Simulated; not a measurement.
Below: the Lowdin charge (valence less population) of LiCN (Pnma), space group P1.

Computed with an electronic-structure code: Kohn-Sham DFT, PBE, PAW (set soft_2), plane waves. Run with cutoff 420 eV, 4×3×3 k-mesh, Fermi-Dirac occupations, smearing width 0.025 eV, threads 32, outputs asked (dos, eigenvalues, forces, populations, stress), repeats 1×1×1, PAW set soft 2. Each time is a single run, so ratios and crossover are rough. The bases also began from different starting densities.

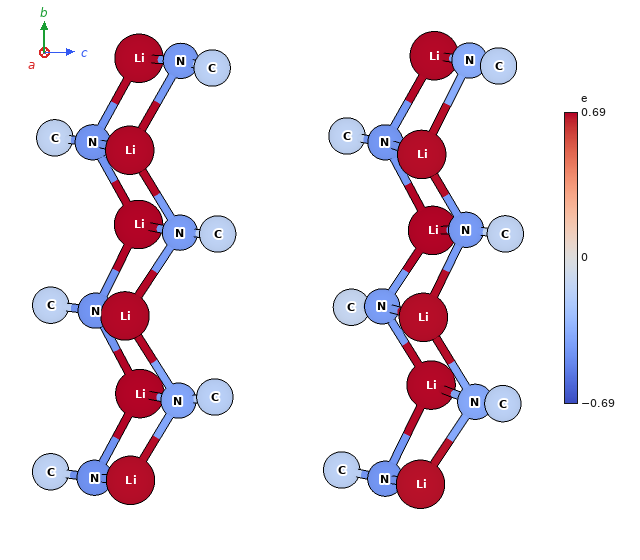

Atoms coloured by Lowdin charge (valence less population). Drawn is a stretch of 10 Å of the 13 Å that the cell measures along c and a slice 5 Å thick, seen along the normal of the bc plane.

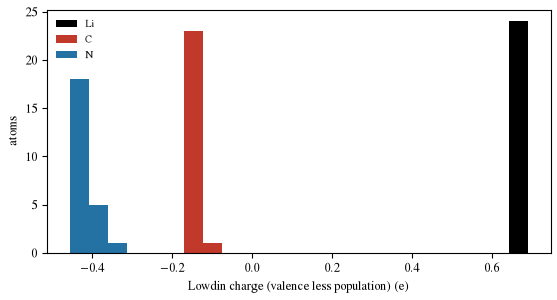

Lowdin charge (valence less population) as a stacked histogram.

**Question.** Read off the main features.

Of the Lowdin charge (valence less population) by atom, the largest in size is 0.690 e, on Li38; means by element: Li 0.682, C -0.143, N -0.418. Electrons move towards the most electronegative element, N, which turns negative.

Wall times in the study that this comes from, which may hold more runs than are used here (LiCN, cutoff 420 eV), all on 1 × NVIDIA GB200 with 32 threads of Arm Neoverse V2, shared host:

| run | level | atoms | k-mesh | wall time |
| --- | --- | --- | --- | --- |
| SCF and DOS | PBE | 72 | 4×3×3 | 4.2 s |
| SCF | PBE | 72 | 1×1×1 | 1.5 s |
| SCF | PBE, medium-accuracy support functions | 72 | 1×1×1 | 2.3 s |
| SCF | PBE | 144 | 1×1×1 | 1.8 s |
| SCF | PBE, medium-accuracy support functions | 144 | 1×1×1 | 3.4 s |
| SCF | PBE | 864 | 1×1×1 | 10 s |
| SCF | PBE, medium-accuracy support functions | 864 | 1×1×1 | 13 s |
| SCF | PBE, medium-accuracy support functions | 2592 | 1×1×1 | 49 s |
| SCF | PBE, medium-accuracy support functions | 6912 | 1×1×1 | 4.7 min |

[Hosts, paths, dates, database ids (printed as entryN), source tags and the programs' standing remarks are cut or masked in the printed files.]
